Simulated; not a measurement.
# SnO (model structure): what the settings do to the optical spectrum, part 2 of 2

Aim: to see which settings the spectrum of SnO (model structure) depends on, and what each costs. The structure is a model built here, which may or may not match a known phase.

DFT, PBE, plane-wave PAW, default files, scalar-relativistic, independent-particle optical response without local fields.

So far. Step 4 (Line width, 0.3 eV): The static polarisability hardly moves (1.802 to 1.806 Å), the least direct gap stays at 2.82 eV, the onset goes from 2.99 to 2.82 eV and the strongest peak goes from 6.61 to 6.79 eV, at about the same cost. Step 5 (Scissors of 0.8 eV): The static polarisability goes from 1.80 to 1.57 Å, the least direct gap goes from 2.82 to 3.62 eV, the onset goes from 2.99 to 3.78 eV and the strongest peak goes from 6.61 to 7.41 eV, at about the same cost.

**7. Spin-orbit coupling**

Spin-orbit coupling splits p, d and f bands, most on heavy atoms, and doubles the states to solve for.

This step: DFT, PBE, plane-wave PAW, default files, with spin-orbit coupling, independent-particle optical response without local fields.

input.yaml

```yaml
crystal:
  lattice:
    - [5.0151850966, 0.0, 0.0]
    - [0.0, 3.3669835417, 0.0]
    - [0.0, 0.0, 17.34]
  atoms:
    - { symbol: Sn, position: [-0.1226759027, 0.0, 0.5673655203] }
    - { symbol: Sn, position: [0.3773240973, 0.5, 0.4326344797] }
    - { symbol: O, position: [0.2217759027, 0.0, 0.4963726039] }
    - { symbol: O, position: [0.7217759027, 0.5, 0.5036273961] }
kpoints:
  mp_grid: { grid: [6, 8, 1] }
scf:
  occupations: { method: fixed }
hamiltonian:
  xc: pbe
  pseudopotentials: { kind: paw_fr }
magnetization:
  noncollinear: true
  spin_orbit: true
output:
  optics:
    e_range: [0, 12]
    de: 0.05
    sigma: 0.05
    nscf_kmesh: { grid: [10, 14, 1] }
    bands: { spectra_wanted_up_to: 12 }
```

Command:

```sh
> dft run input.yaml --threads 4 --pin off --max-ram 8192MiB --backend cpu --events-out ev --progress --plain --runs-dir out
```

Numbers of over 12 decimals in the logs are rounded to 6 here.

The program printed:

```text
[...]
Crystal: 4 atoms, lattice volume = 292.804 Å³
Basis set: ecut = 420 eV, 5739 PW (Γ)
Bands: 48, of which v1, the nominal top of the filled ones, is band 40 counted from 1 (39 counted from 0)
[...]
k-points: 20 of 48 (time reversal used)
[...]
SCF 1 converged in 11 iterations: F = -13187.405986 eV  dr2 = 5.74e-12
[...]
SCF converged after 11 iterations
Magnetization: |M| = 0.0000 μB,  M = (+0.0000, +0.0000, +0.0000) μB
[...]
Free energy (F): -13187.405986 eV
[...]
Fermi energy:    -1.869022 eV
[...]
(head of the table of spectra)
# eps_inf(xx yy zz) = 2.312672 2.730674 2.126688
# eps_inf_bands = all
# eps_inf_summed_bands(xx yy zz) = 2.251579 2.669711 2.060270
# eps_inf_completed(xx yy zz) = 2.312672 2.730674 2.126688
# k_sum = mesh_cells
# eps2_relative_error = 0.0018
# eps_inf_relative_error = 0.0040
# f_sum_n_eff(xx yy zz) = 15.053937 15.244257 14.427179 of n_electrons = 40.000000
# f_sum_n_eff_momentum_only(xx yy zz) = 12.888570 13.039979 12.493173
# n_bands = 118
# n_bands_set_by = photon_energy
# valid_up_to_ev = 16.097829
# evaluated_top_ev = 40.100000
# all_electron_strengths = true
# band_completion = completed
# lanczos_steps = 10
# wanted_up_to_ev = 12.000000
# change_inside_cells = 0.0009 (estimated)
```

It took 10 min on 4 threads of Arm Neoverse V1, shared host; peak memory 3.9 GiB; 38 min of CPU time.

Numbers from this step:

```
static polarisability along x                         : 1.811 Å
onset (0.5 % absorbance, or the direct gap if higher) : 2.877 eV
strongest absorbance peak                             : 6.657 eV
peak absorbance                                       : 11.09 %
least direct gap on the mesh                          : 2.702 eV
bands summed                                          : 118
spectra valid up to                                   : 16.10 eV
program's estimate of the k-sum error in Im epsilon   : 0.18 %
electrons in the f-sum                                : 15.05
```

The absorbance of the free sheet, E ∥ x has structure finer than the step of the table below, so its rows give means over 1 eV, whole bins alone (the curve runs from 0 to 12 eV). Peaks (eV: height): base run 4.3: 10.3, 4.9: 6.73, 6.6: 11.4, 8.8: 7.58, 10.7: 7.13; spin-orbit coupling 4.3: 10.3, 4.9: 6.80, 6.7: 11.1, 8.7: 7.38, 10.8: 6.77.

The runs together, line E ∥ x. Absorbance of the free sheet, E ∥ x against photon energy; means over each step:

| photon energy (eV) | base run (%) | spin-orbit coupling (%) |
| --- | --- | --- |
| 2 | 0 | 0 |
| 3 | 2.53 | 2.64 |
| 4 | 7.33 | 7.32 |
| 5 | 6.18 | 6.11 |
| 6 | 4.76 | 5.02 |
| 7 | 7.89 | 7.56 |
| 8 | 2.80 | 2.86 |
| 9 | 5.50 | 5.50 |
| 10 | 4.98 | 4.96 |
| 11 | 5.79 | 5.73 |

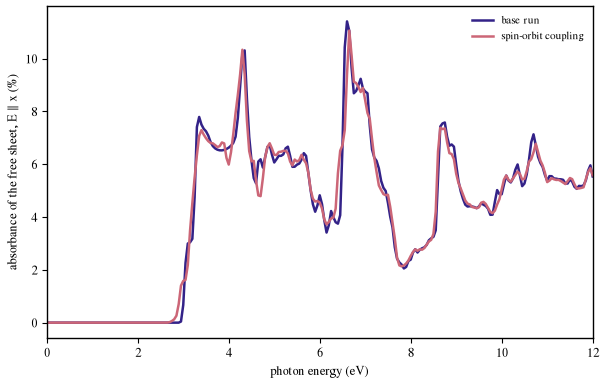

Absorbance of the free sheet, E ∥ x against photon energy.

The static polarisability goes from 1.80 to 1.81 Å, the least direct gap goes from 2.82 to 2.70 eV, the onset goes from 2.99 to 2.88 eV and the strongest peak goes from 6.61 to 6.66 eV, at 8.2 times the base run's time.

**8. Uniaxial strain, x +2.0 %**

How does the response follow a deformation of the cell?

This step: DFT, PBE, plane-wave PAW, default files, scalar-relativistic, independent-particle optical response without local fields.

input.yaml, the sections that differ from step 7:

```yaml
crystal:
  lattice:
    - [5.1154887985, 0.0, 0.0]
    - [0.0, 3.3669835417, 0.0]
    - [0.0, 0.0, 17.34]
  atoms:
    - { symbol: Sn, position: [-0.1226759027, 0.0, 0.5673655203] }
    - { symbol: Sn, position: [0.3773240973, 0.5, 0.4326344797] }
    - { symbol: O, position: [0.2217759027, 0.0, 0.4963726039] }
    - { symbol: O, position: [0.7217759027, 0.5, 0.5036273961] }
kpoints:
  mp_grid: { grid: [5, 8, 1] }
hamiltonian:
  xc: pbe
  pseudopotentials: { kind: paw }
# scf, output: as in step 7
# magnetization: removed
```

The program printed:

```text
[...]
Crystal: 4 atoms, lattice volume = 298.660 Å³
Basis set: ecut = 420 eV, 5843 PW (Γ)
Bands: 24, of which v1, the nominal top of the filled ones, is band 20 counted from 1 (19 counted from 0)
[...]
k-points: 15 of 40 (time reversal used)
[...]
SCF 1 converged in 9 iterations: F = -13183.136848 eV  dr2 = 5.55e-12
[...]
SCF converged after 9 iterations
Free energy (F): -13183.136848 eV
[...]
Fermi energy:    -1.920132 eV
[...]
(head of the table of spectra)
# eps_inf(xx yy zz) = 2.306389 2.716594 2.123117
# eps_inf_bands = all
# eps_inf_summed_bands(xx yy zz) = 2.246936 2.657188 2.058348
# eps_inf_completed(xx yy zz) = 2.306389 2.716594 2.123117
# k_sum = mesh_cells
# eps2_relative_error = 0.0007
# eps_inf_relative_error = 0.0040
# f_sum_n_eff(xx yy zz) = 15.086662 15.279497 14.461317 of n_electrons = 40.000000
# f_sum_n_eff_momentum_only(xx yy zz) = 12.932041 13.079514 12.522462
# n_bands = 60
# n_bands_set_by = photon_energy
# valid_up_to_ev = 16.050885
# evaluated_top_ev = 39.600000
# all_electron_strengths = true
# band_completion = completed
# lanczos_steps = 10
# wanted_up_to_ev = 12.000000
# change_inside_cells = 0.0009 (estimated)
```

Elapsed: 76 s, on 4 threads; peak memory 1.4 GiB.

Read-outs, printed or worked out from the files:

```
static polarisability along x                         : 1.803 Å
onset (0.5 % absorbance, or the direct gap if higher) : 2.969 eV
strongest absorbance peak                             : 6.528 eV
peak absorbance                                       : 11.06 %
least direct gap on the mesh                          : 2.806 eV
bands summed                                          : 60
spectra valid up to                                   : 16.05 eV
program's estimate of the k-sum error in Im epsilon   : 0.07 %
electrons in the f-sum                                : 15.09
```

The atoms keep their fractional positions in the strained cell; they aren't relaxed.

The absorbance of the free sheet, E ∥ x has structure finer than the step of the table below, so its rows give means over 1 eV, whole bins alone (the curve runs from 0 to 12 eV). Peaks (eV: height): base run 4.3: 10.3, 4.9: 6.73, 6.6: 11.4, 8.8: 7.58, 10.7: 7.13; uniaxial strain, x +2.0 % 4.3: 10.4, 6.5: 11.0, 8.7: 7.64, 10.6: 6.78.

The runs together, line E ∥ x. Table of absorbance of the free sheet, E ∥ x by photon energy; means over each step:

```
photon energy (eV)  base run (%)  uniaxial strain, x +2.0 % (%)
                 2             0                              0
                 3          2.53                           2.67
                 4          7.33                           7.33
                 5          6.18                           6.01
                 6          4.76                           5.18
                 7          7.89                           7.51
                 8          2.80                           2.74
                 9          5.50                           5.43
                10          4.98                           5.18
                11          5.79                           5.55
```

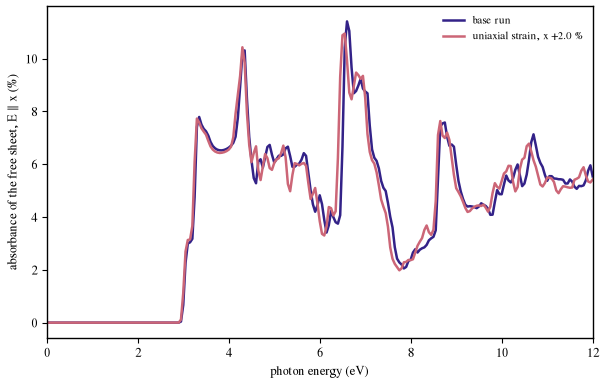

Absorbance of the free sheet, E ∥ x, plotted against photon energy.

The static polarisability stays at 1.80 Å, the least direct gap goes from 2.82 to 2.81 eV, the onset goes from 2.99 to 2.97 eV and the strongest peak goes from 6.61 to 6.53 eV, at about the same cost.

**9. Cost and result**

Missteps, static runs and runs along another axis are left out of this table.

Times are for 4 threads of Arm Neoverse V1, shared host. The series side by side:

```
no.                        run  static polarisability along x (Å)  least direct gap on the mesh (eV)  onset (0.5 % absorbance, or the direct gap if higher) (eV)  strongest absorbance peak (eV)    time  memory (GiB)
  1                   spectrum                              1.802                              2.819                                                       2.986                           6.612    74 s           1.4
  2         line width, 0.3 eV                              1.806                              2.819                                                       2.819                           6.795    76 s           1.4
  3         scissors of 0.8 eV                              1.570                              3.619                                                       3.778                           7.411    68 s           1.4
  4        spin-orbit coupling                              1.811                              2.702                                                       2.877                           6.657  10 min           3.9
  5  uniaxial strain, x +2.0 %                              1.803                              2.806                                                       2.969                           6.528    76 s           1.4
```

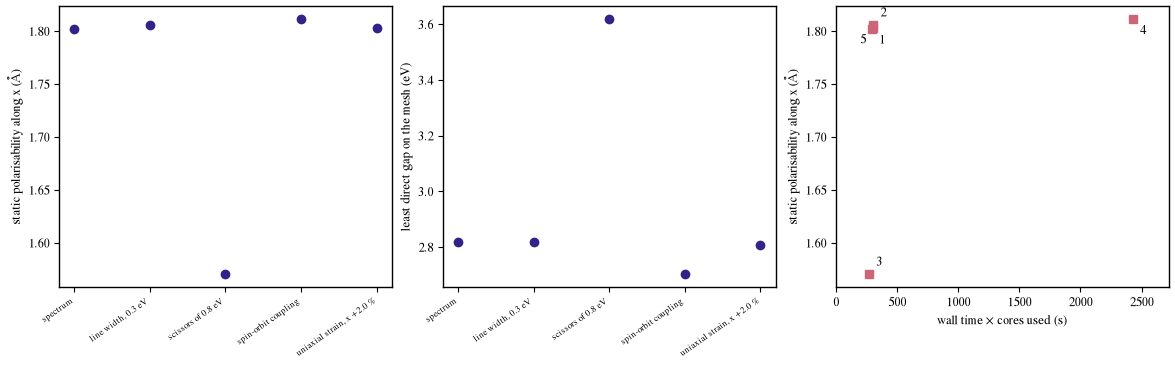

The series as plots; the last panel sets the first result against cost, with the runs numbered as in the table.

**10. Results**

```
static polarisability along x                         : 1.80 Å
onset (0.5 % absorbance, or the direct gap if higher) : 2.99 eV
strongest absorbance peak                             : 6.61 eV
peak absorbance                                       : 11.4 %
```

What this shows: The static polarisability, missteps apart, moves most in “scissors of 0.8 eV” (-13 %). It changes by under 1 % in “spin-orbit coupling”, “line width, 0.3 eV” and “uniaxial strain, x +2.0 %”. In the base run the highest peak of the absorbance is 11.4 % of normally incident light, at 6.61 eV (E ∥ x, up to 12 eV). Across the runs of step 9 the static polarisability along x runs from 1.57 Å (scissors of 0.8 eV) to 1.81 Å (spin-orbit coupling), while the wall time spans a factor of 8.9. Excitons and phonon-assisted transitions are missing, and so are local fields; PBE gaps are as a rule too small, which pulls the onset down and the polarisability up. In the base run ε includes the program's bounded estimate of what the bands above those summed add. Spin-orbit coupling is left out of the base run although heavy atoms are present. In the base run the cell is 17.3 Å high, and the in-plane polarisability is (ε − 1) times that height over 4π; a run in another cell uses its own height.

[Logs are printed without paths, hosts, clocks, repeated set-up lines and the standing remarks that a program may print on its own settings, such as how far it seeks lower states.]

[Hosts, paths, dates, database ids (printed as entryN), source tags and the programs' standing remarks are cut or masked in the printed files.]
